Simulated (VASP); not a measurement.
# Electron bands of Sb₂O₃

Valentinite (Sb₂O₃), orthorhombic, space group Pccn (No. 56), a = 4.782 Å, b = 12.088 Å and c = 5.313 Å. The bands below were calculated in VASP with the LDA functional (4 × 2 × 4 k-points). Dots are the computed points. Zero is the top of the valence band.

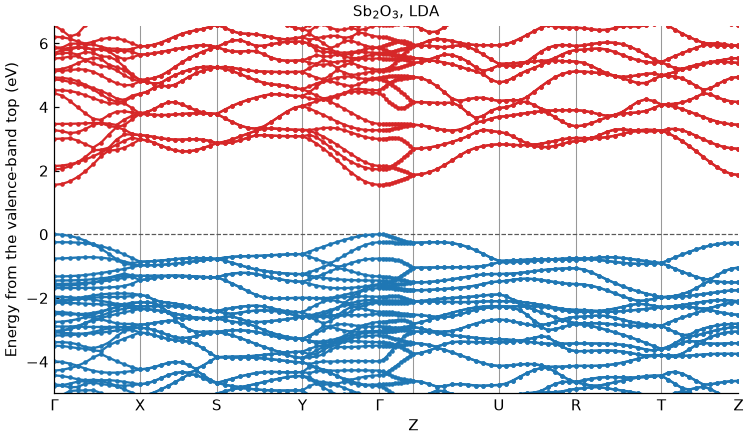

## Exercises

1. Where on the path is the highest filled state?
2. Where is the bottom of the conduction band?
3. Is the gap on this path direct, and how large is it?

## Answers

1. At Γ.
2. At Γ.
3. Direct, 1.55 eV.

Gaps from LDA tend to fall short of measured ones, often by a third or more. The run leaves out spin–orbit coupling, which for Sb splits and shifts bands noticeably.

The run (VASP, SCF and bands, LDA, Sb2O3, 20 atoms, k-mesh 4×2×4, cutoff 520 eV) took 6.9 min on 8 MPI ranks of Intel Xeon Platinum 8259CL at 2.50GHz (Skylake/Cascade Lake), shared host.
